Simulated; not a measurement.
# Ca vacancy in CaO: how the atoms around it move

A Ca vacancy in CaO, a crystal with space group Fm3̄m: charge state −1, in a supercell of 53 atoms whose total spin moment was set to 1 μB. The atoms were relaxed with r²SCAN.

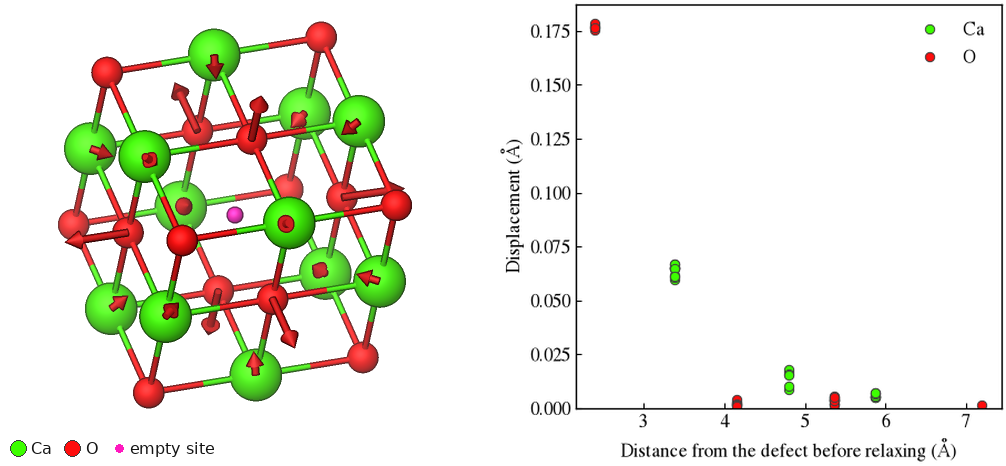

Left: the surroundings of the defect before relaxing, with arrows 8 times as long as the displacements. Right: how far each atom moves.

The nearest neighbours of the empty site are six O. Their distance from it grows from 2.40 to 2.57 Å on average. The largest displacement is 0.18 Å; beyond 5.1 Å, half the shortest distance between a defect and its periodic image, no atom moves by more than 0.01 Å.

Run time: 8.3 min on 4 threads of Arm Neoverse V1, shared host (relaxation of atoms, r2SCAN, spin-polarised, Ca26O27, 53 atoms, charge -1, k-mesh 1×1×1, cutoff 500 eV).
